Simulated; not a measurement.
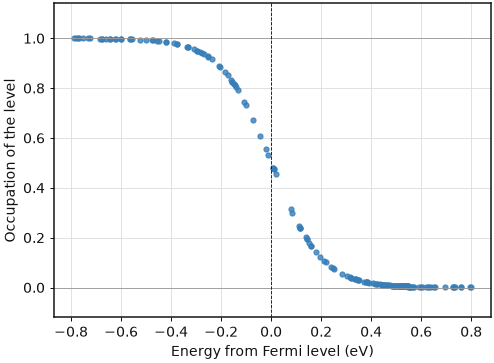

Occupations of the one-electron levels of the k mesh against their energy, from a run on ScCu, space group Pm-3m (No. 221), 2 atoms in the cell, with the program.

Which smearing scheme was used (Fermi-Dirac, Gaussian, Methfessel-Paxton or cold), and about what width?

Fermi-Dirac smearing with a width of 0.1 eV. The occupations stay between 0 and 1 and have long exponential tails; the slope at the Fermi level is 1/(4 × width).

The run behind this (2 atoms in its input) needed 4 s of wall time on one thread of Arm Neoverse V2. The host was shared, so the time is rough. The program was a development build.
